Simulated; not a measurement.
# NaCrO2 (R-3m): phonons up a ladder of methods, part 2 of 5

Aim: how much do the phonons of NaCrO2 (R-3m) hang on the functional and the potentials, and what does each cost?

DFT PBEsol, scalar-relativistic, plane waves, PAW; PAW set soft_1 (the session's first sound run).

So far. Step 3 (A magnetic order at the starting cell, 8 atoms): At this level the gap is 1.38 eV on the k-mesh of the self-consistent run, which can miss the band edges. The cell carries a net spin moment of 0.00 μB and an absolute one of 6.09 μB, so the moments cancel. Step 7 (The orders compared): The start carried on is the antiferromagnetic, q = (0, 0, 0.5) one.

## (8) Bringing the structure to rest

Harmonic phonons are second derivatives at a point where the forces vanish, and they are wanted at zero stress, so atoms and cell are relaxed first.

The input, input.yaml:

```yaml
crystal:
  lattice:
    - [2.9908043832, 0.0, 0.0]
    - [0.0, 5.180225147, 0.0]
    - [1.4954021916, 0.8633708578, 5.2541103959]
  atoms:
    - { symbol: Na, position: [0.25, 0.75, 0.5] }
    - { symbol: Na, position: [0.75, 0.25, 0.5] }
    - { symbol: Cr, position: [0.0, 0.0, 0.0], spin: 2.56 }
    - { symbol: Cr, position: [0.5, 0.5, 0.0], spin: -2.56 }
    - { symbol: O, position: [0.59920558, 0.86640186, 0.80158884] }
    - { symbol: O, position: [0.09920558, 0.36640186, 0.80158884] }
    - { symbol: O, position: [0.90079442, 0.63359814, 0.19841116] }
    - { symbol: O, position: [0.40079442, 0.13359814, 0.19841116] }
kpoints:
  mp_grid: { grid: [8, 6, 8] }
hamiltonian:
  xc: pbesol
  pseudopotentials: { kind: paw, paw: { folder: soft_1 }, xc_functional: pbe }
scf:
  occupations: { method: gaussian, width: 0.02 }
output:
  forces: true
  stress: true
  eigenvalues: true
  populations: true
  write_density: true
  write_potential: true
  elf: true
  volumetric_format: npy
magnetization:
  spin_polarized: true
relax:
  adjacent_minimum: "off"
  f_tol: 0.005
  max_steps: 80
  cell: { stress_tol: 0.05 }
```

On the command line:

```sh
> dft run input.yaml --threads 8 --pin off --max-ram 16384MiB --backend cpu --events-out ev --progress --plain --runs-dir out
```

Numbers of over 12 decimals in the logs are rounded to 6 here.

Output:

```text
[...]
Crystal: 8 atoms, lattice volume = 81.402 Å³
Basis set: ecut = 420 eV, 1583 PW (Γ), exchange–correlation on 40×72×80 points (8 copies of the dense FFT grid, shifted against one another)
Bands: 46, of which v1, the nominal top of the filled ones, is band 35 counted from 1 (34 counted from 0)
Symmetry: 4 space group operations
[...]
k-points: 114 of 384
[...]
Starting moments: Σ|m| = 5.12 μB on 2 of 8 sites
[...]
SCF iter   1: F=—  HF=-11899.761292 eV  |F-HF|=—  |Δ(HF+E_count)|=         —  Δρ=5.29e-2 (↑5.29e-2 ↓5.29e-2)  dr2=4.22e0  dr2_m=7.92e-1  M=0.000 μB ∫|m|=5.375 μB  β_m=0.30  ethr=3.10e-3  ⟨swp⟩=5.6  Hψ=16980  notcnv=0  defer=1
[...]
SCF iter  11: F=-11898.696458 eV  HF=-11898.696458 eV  |F-HF|=3.89e-9  |Δ(HF+E_count)|=   1.52e-8  Δρ=1.27e-6 (↑1.27e-6 ↓1.27e-6)  dr2=6.38e-9  dr2_m=4.22e-11  M=0.000 μB ∫|m|=5.926 μB  ethr=8.24e-11  ⟨swp⟩=11.8  Hψ=32226  notcnv=0
SCF 1 converged in 11 iterations: F = -11898.696458 eV  dr2 = 6.38e-9
[...]
relax step   1: F+E_penalty+E_count = -11898.69645791 eV  Δ(F+E_penalty+E_count) = +0.000e0 eV  max|allowed force component| = 1.459e-1 eV/Å  Δτ_max = 0.0000 Å  P = -3.251 GPa  Ω = 81.402 Å³  (11 SCF iters, dr2 threshold 1.00e-7 eV, accepted)
Crystal: 8 atoms, lattice volume = 80.586 Å³
Basis set: ecut = 420 eV, 1567 PW (Γ), exchange–correlation on 40×72×80 points (8 copies of the dense FFT grid, shifted against one another)
[...]
Starting moments: Σ|m| = 5.12 μB on 2 of 8 sites; this step starts from the density that it was given
[...]
iter 1 solved again at ethr=6.49e-6 eV; its pass at ethr=3.10e-3 eV (dr2=4.54e-3 eV) is discarded
[...]
SCF iter   8: F=-11898.741491 eV  HF=-11898.741491 eV  |F-HF|=1.22e-8  |Δ(HF+E_count)|=   3.71e-8  Δρ=2.31e-6 (↑2.31e-6 ↓2.31e-6)  dr2=1.67e-8  dr2_m=2.03e-10  M=0.000 μB ∫|m|=5.871 μB  ethr=1.32e-10  ⟨swp⟩=6.1  Hψ=29260  notcnv=0
SCF 2 converged in 8 iterations: F = -11898.741491 eV  dr2 = 1.67e-8
relax step   2: F+E_penalty+E_count = -11898.74149107 eV  Δ(F+E_penalty+E_count) = -4.503e-2 eV  max|allowed force component| = 8.363e-2 eV/Å  Δτ_max = 0.0055 Å  P = -1.643 GPa  Ω = 80.586 Å³  energy of the carried Pulay correction = +2.157e-3 eV  (8 SCF iters, dr2 threshold 8.00e-7 eV, accepted)
Crystal: 8 atoms, lattice volume = 79.864 Å³
Basis set: ecut = 420 eV, 1555 PW (Γ), exchange–correlation on 40×72×80 points (8 copies of the dense FFT grid, shifted against one another)
[...]
SCF iter   8: F=-11898.748285 eV  HF=-11898.748285 eV  |F-HF|=4.51e-8  |Δ(HF+E_count)|=   2.50e-8  Δρ=3.64e-6 (↑3.64e-6 ↓3.64e-6)  dr2=5.00e-8  dr2_m=3.16e-10  M=0.000 μB ∫|m|=5.842 μB  ethr=4.68e-11  ⟨swp⟩=5.1  Hψ=26817  notcnv=0
SCF 3 converged in 8 iterations: F = -11898.748285 eV  dr2 = 5.00e-8
relax step   3: F+E_penalty+E_count = -11898.74828485 eV  Δ(F+E_penalty+E_count) = -6.794e-3 eV  max|allowed force component| = 2.563e-2 eV/Å  Δτ_max = 0.0027 Å  P = -0.019 GPa  Ω = 79.864 Å³  energy of the carried Pulay correction = +4.083e-3 eV  (8 SCF iters, dr2 threshold 8.00e-7 eV, accepted)
[...]
relax step   4: F+E_penalty+E_count = -11898.74862711 eV  Δ(F+E_penalty+E_count) = -3.423e-4 eV  max|allowed force component| = 4.089e-3 eV/Å  Δτ_max = 0.0020 Å  P = -0.004 GPa  Ω = 79.797 Å³  energy of the carried Pulay correction = +4.264e-3 eV  (6 SCF iters, dr2 threshold 4.84e-8 eV, accepted)
[...]
relax step   5: F+E_penalty+E_count = -11898.74868324 eV  Δ(F+E_penalty+E_count) = -5.613e-5 eV  max|allowed force component| = 1.013e-3 eV/Å  Δτ_max = 0.0009 Å  P = +0.001 GPa  Ω = 79.783 Å³  energy of the carried Pulay correction = +4.299e-3 eV  (5 SCF iters, dr2 threshold 8.72e-9 eV, accepted)
[...]
relax step   6: F+E_penalty+E_count = -11898.74576712 eV  Δ(F+E_penalty+E_count) = +2.916e-3 eV  max|allowed force component| = 1.036e-3 eV/Å  Δτ_max = 0.0000 Å  P = -0.064 GPa  Ω = 79.783 Å³  stress off target by 1.56e-1 GPa  SCF on the basis re-selected at this cell (its energy is not comparable with the rows above)  (9 SCF iters)
[...]
relax step   7: F+E_penalty+E_count = -11898.74588764 eV  Δ(F+E_penalty+E_count) = -1.205e-4 eV  max|allowed force component| = 6.781e-5 eV/Å  Δτ_max = 0.0002 Å  P = -0.001 GPa  Ω = 79.750 Å³  energy of the carried Pulay correction = +8.630e-5 eV  (6 SCF iters, dr2 threshold 6.09e-8 eV, accepted)
[...]
SCF iter   1: F=—  HF=-11898.745788 eV  |F-HF|=—  |Δ(HF+E_count)|=         —  Δρ=2.40e-5 (↑2.40e-5 ↓2.40e-5)  dr2=9.65e-9  dr2_m=4.15e-7  M=0.000 μB ∫|m|=5.839 μB  β_m=0.65  ethr=9.04e-8  ⟨swp⟩=3.9  Hψ=31651  notcnv=0
eigensolver tolerance schedule: the retry pair's looser diagonalisation over-reported the residual by 6558.79 of it (diagonalisation noise at 0.24 of the residual, at the tolerance the schedule requests for it); recorded, not acted on — ethr = c·dr2/N_el stays at c = 1.0e-1
[...]
SCF iter   2: F=—  HF=-11898.745808 eV  |F-HF|=—  |Δ(HF+E_count)|=   2.06e-5  Δρ=8.44e-6 (↑8.44e-6 ↓8.44e-6)  dr2=2.30e-9  dr2_m=5.08e-8  M=0.000 μB ∫|m|=5.839 μB  β_m=0.65  ethr=1.38e-11  ⟨swp⟩=3.0  Hψ=10626  notcnv=0
[...]
SCF iter   5: F=-11898.745812 eV  HF=-11898.745812 eV  |F-HF|=1.27e-11  |Δ(HF+E_count)|=  4.00e-11  Δρ=6.37e-8 (↑6.37e-8 ↓6.37e-8)  dr2=1.35e-11  dr2_m=5.45e-13  M=0.000 μB ∫|m|=5.839 μB  ethr=1.00e-12  ⟨swp⟩=4.1  Hψ=20231  notcnv=0
SCF 8 converged in 5 iterations: F = -11898.745812 eV  dr2 = 1.35e-11
relax step   8: F+E_penalty+E_count = -11898.74581193 eV  Δ(F+E_penalty+E_count) = +7.571e-5 eV  max|allowed force component| = 6.245e-5 eV/Å  Δτ_max = 0.0000 Å  P = -0.002 GPa  Ω = 79.750 Å³  stress off target by 1.04e-2 GPa  SCF on the basis re-selected at this cell (its energy is not comparable with the rows above)  (5 SCF iters)
[...]
SCF converged after 5 iterations
Magnetization: 0.0000 μB (35.0000 up, 35.0000 down)
Absolute magnetization: 5.8624 μB (∫|ρ↑−ρ↓|, with the PAW one-centre terms)
[...]
Per-site moments (μB) at R_I (Å): [(6.959017947416751e-16, 0.959092), (-6.952982637902168e-16, 0.959092), (2.289033, 0.825367), (-2.289033, 0.825367), (0.00876596, 0.825367), (-0.00876596, 0.825367), (-0.00876596, 0.825367), (0.00876596, 0.825367)]
Free energy (F): -11898.745812 eV
[...]
Internal energy: -11898.745812 eV  (E = F + TS)
E sigma→0 (E₀):  -11898.745812 eV
Fermi energy:    11.581816 eV
[...]
--- Forces (eV/Å), atoms counted from 1 ---
  atom   1  Na     0.00000000    -0.00000000    -0.00000000
  atom   2  Na     0.00000000     0.00000000     0.00000000
  atom   3  Cr     0.00000000     0.00000000     0.00000000
  atom   4  Cr     0.00000000     0.00000000     0.00000000
  atom   5  O      0.00000000     0.00006245    -0.00001289
  atom   6  O      0.00000000     0.00006245    -0.00001289
  atom   7  O      0.00000000    -0.00006245     0.00001289
  atom   8  O      0.00000000    -0.00006245     0.00001289
  max |Σ_I F_I| component: 1.36e-20 eV/Å
--- Stress (GPa, compression-positive) ---
        0.005397       0.000000       0.000000
        0.000000      -0.003405      -0.003669
        0.000000      -0.003669      -0.008493
  P = ⅓ Tr σ = -0.0022 GPa (-0.022 kbar)
--- Band table (eV; the first three rows and the last of 228) ---
  k-point 0 ↑: bands = [... 31 lower, 8.4410, 9.8507, 10.0616, 10.4934, 12.5621, 12.7761, 13.1183, 13.6470, ... 7 higher]
  k-point 1 ↑: bands = [... 31 lower, 8.4307, 9.8381, 10.0626, 10.5079, 12.5521, 12.7768, 13.1324, 13.6509, ... 7 higher]
  k-point 2 ↑: bands = [... 31 lower, 8.4077, 9.8035, 10.0648, 10.5329, 12.5237, 12.7784, 13.1631, 13.6583, ... 7 higher]
  k-point 113 ↓: bands = [... 31 lower, 7.3456, 9.8633, 10.2254, 10.4829, 12.5397, 12.9608, 13.5003, 13.5937, ... 7 higher]
--- Relaxed structure (6 steps of the walk, 6 accepted, 2 SCFs on fresh bases) ---
  F+E_penalty+E_count = -11898.74581193 eV   max|allowed force component| = 6.245e-5 eV/Å   (the final SCF, on the basis selected at the relaxed cell)
  cell:  # Å, volume = 79.7498 Å³
    - [2.978436, 0, 0]
    - [0, 5.038607, -0.025636]
    - [1.489218, 0.813766, 5.309975]
  atoms:
    - { symbol: Na, position: [0.250000, 0.750000, 0.5] }
    - { symbol: Na, position: [0.750000, 0.25, 0.5] }
    - { symbol: Cr, position: [0, 0, 0] }
    - { symbol: Cr, position: [0.5, 0.5, 0] }
    - { symbol: O, position: [0.599380, 0.868306, 0.801240] }
    - { symbol: O, position: [0.099380, 0.368306, 0.801240] }
    - { symbol: O, position: [0.900620, 0.631694, 0.198760] }
    - { symbol: O, position: [0.400620, 0.131694, 0.198760] }
--- Löwdin populations: 8 sites ---
  site symbol       q [e]    m [muB]
     0     Na      8.2619    -0.0000
     1     Na      8.2619    -0.0000
     2     Cr     12.9301     2.7038
     3     Cr     12.9301    -2.7038
     4      O      6.8296     0.0127
     5      O      6.8296    -0.0127
     6      O      6.8296    -0.0127
     7      O      6.8296     0.0127
  spilling = 0.004251 (of n_electrons = 70.000000)
```

Wall time 67 s (8 threads of Intel Xeon at 2.70GHz, shared host); peak memory 0.97 GiB; 6.8 min of CPU time.

Step by step:

```
step  energy less that of the first step (eV)  largest force component (eV/Å)  pressure (GPa)  volume (Å³)
   1                                   0.0000                          0.1459           -3.25        81.40
   2                                  -0.0450                          0.0836           -1.64        80.59
   3                                  -0.0518                          0.0256           -0.02        79.86
   4                                  -0.0522                          0.0041            0.00        79.80
   5                                  -0.0522                          0.0010            0.00        79.78
  6*                                  -0.0493                          0.0010           -0.06        79.78
   7                                  -0.0494                          0.0001            0.00        79.75
  8*                                  -0.0494                          0.0001            0.00        79.75
```

Relaxation steps marked * repeat the geometry before them on a plane-wave basis chosen anew for their cell, so energy and pressure can jump there.

Forces are held to the 4 operations that the run works with; a distortion that breaks them can't arise in this run.

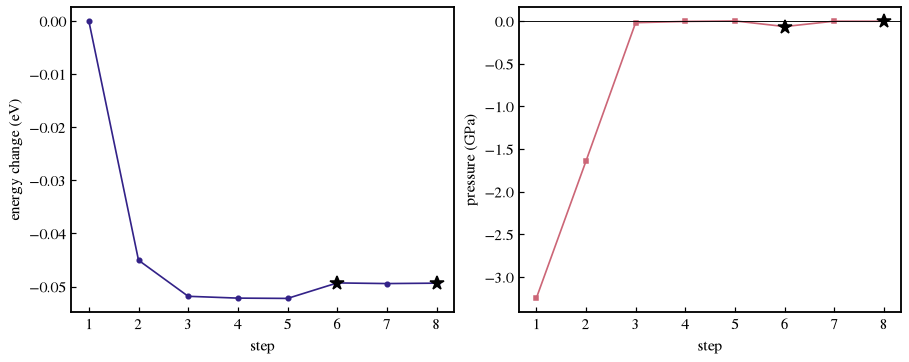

Energy and pressure along the relaxation. Stars mark steps on a basis chosen anew.

```
     cell as run  before  after  change
           a (Å)   2.991  2.978  -0.4 %
           b (Å)   5.180  5.039  -2.7 %
           c (Å)   5.531  5.575  +0.8 %
           α (°)   81.02  81.89  +1.1 %
           β (°)   74.31  74.51  +0.3 %
volume (Å³/atom)   10.18   9.97  -2.0 %
```

Numbers from this step:

| Property | Result |
| --- | --- |
| absolute magnetization | 5.862 μB |
| site moments | 6.96e-16, -6.95e-16, 2.289, -2.289, 0.008766, -0.008766, -0.008766, 0.008766 μB |
| pressure | -0.002167 GPa |
| gap on the k-mesh | 1.503 eV |
| volume per atom | 9.969 Å³ |
| gap by spin | 1.503, 1.503 eV |
| direct gap on mesh | 1.503 eV |

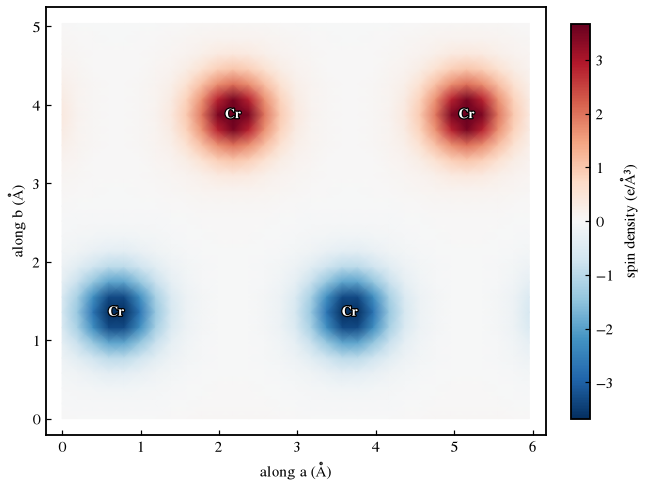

Spin density in the ab plane at fractional z = 0.000, with atoms of Cr within 0.2 Å of it. The map starts off the cell's origin, so that atoms lie inside it.

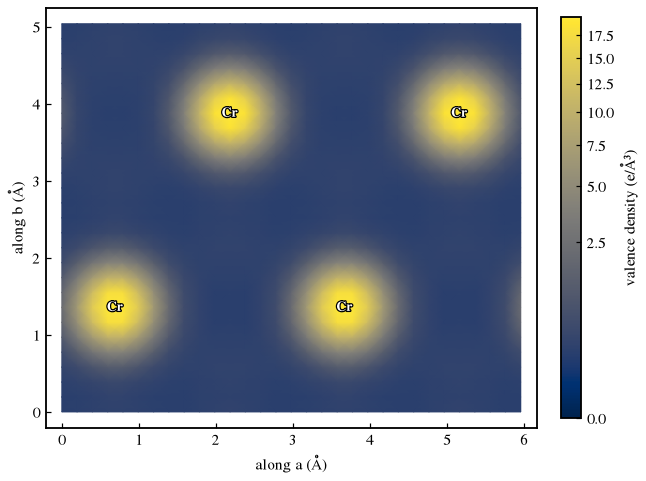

Valence density in the ab plane at fractional z = 0.000, with atoms of Cr within 0.2 Å of it. It is the smooth field of the valence electrons, not physical close to the nuclei. The map starts off the cell's origin, so that atoms lie inside it. The colour scale is stretched toward low values.

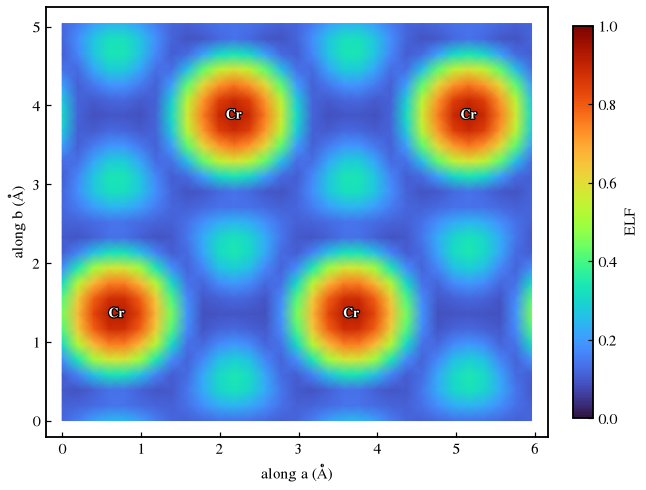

ELF in the ab plane at fractional z = 0.000, with atoms of Cr within 0.2 Å of it. It is the smooth field of the valence electrons, not physical close to the nuclei. The map starts off the cell's origin, so that atoms lie inside it.

In this step the volume went from 10.18 to 9.97 Å³/atom.

## (9) Tight relaxation

Phonons need a cell at rest on their own settings, so the relaxation is repeated with tight tolerances on forces and stress on the k mesh and occupations of the first response run.

input.yaml, the sections that differ from step 8:

```yaml
crystal:
  lattice:
    - [2.9784355179, 0.0, 0.0]
    - [0.0, 5.0386072768, -0.0256362211]
    - [1.4892177589, 0.8137660104, 5.3099750137]
  atoms:
    - { symbol: Na, position: [0.25, 0.75, 0.5] }
    - { symbol: Na, position: [0.75, 0.25, 0.5] }
    - { symbol: Cr, position: [0.0, 0.0, 0.0], spin: 2.52 }
    - { symbol: Cr, position: [0.5, 0.5, 0.0], spin: -2.52 }
    - { symbol: O, position: [0.5993800895, 0.8683055606, 0.8012398211] }
    - { symbol: O, position: [0.0993800895, 0.3683055606, 0.8012398211] }
    - { symbol: O, position: [0.9006199105, 0.6316944394, 0.1987601789] }
    - { symbol: O, position: [0.4006199105, 0.1316944394, 0.1987601789] }
output:
  forces: true
  stress: true
  eigenvalues: true
  populations: true
relax:
  adjacent_minimum: "off"
  f_tol: 0.001
  max_steps: 60
  cell: { stress_tol: 0.01 }
# kpoints, hamiltonian, scf, magnetization: as in step 8
```

Output:

```text
[...]
Crystal: 8 atoms, lattice volume = 79.750 Å³
Basis set: ecut = 420 eV, 1555 PW (Γ), exchange–correlation on 40×72×80 points (8 copies of the dense FFT grid, shifted against one another)
Bands: 46, of which v1, the nominal top of the filled ones, is band 35 counted from 1 (34 counted from 0)
Symmetry: 4 space group operations
[...]
--- Löwdin populations: 8 sites ---
  site symbol       q [e]    m [muB]
     0     Na      8.2619     0.0000
     1     Na      8.2619     0.0000
     2     Cr     12.9301     2.7038
     3     Cr     12.9301    -2.7038
     4      O      6.8296     0.0127
     5      O      6.8296    -0.0127
     6      O      6.8296    -0.0127
     7      O      6.8296     0.0127
  spilling = 0.004251 (of n_electrons = 70.000000)
[key lines of the parts left out:]
SCF converged after 8 iterations
Magnetization: 0.0000 μB (35.0000 up, 35.0000 down)
Free energy (F): -11898.745807 eV
Fermi energy:    11.581950 eV
P = ⅓ Tr σ = -0.0014 GPa (-0.014 kbar)
```

Run time: 19 s. Hardware: 8 threads; peak memory 0.95 GiB; 1.9 min of CPU time.

Little changed from the start: no atom moved by 0.005 Å and no cell edge by 0.1 %.

This step gave:

- site moments: 8.07e-16, -8.08e-16, 2.289, -2.289, 0.008762, -0.008762, -0.008762, 0.008762 μB
- pressure: -0.001404 GPa

The largest force component left is 0.15 meV/Å and the pressure is -0.001 GPa, within the tolerances set. The cell now holds 9.97 Å³/atom. Within 0.01 Å the structure now has space group C2/m, not the R-3m of the start.

(Part 2 of 5 ends here.)

[Logs are printed without paths, hosts, clocks, repeated set-up lines and the standing remarks that a program may print on its own settings, such as how far it seeks lower states.]

[Hosts, paths, dates, database ids (printed as entryN), source tags and the programs' standing remarks are cut or masked in the printed files.]
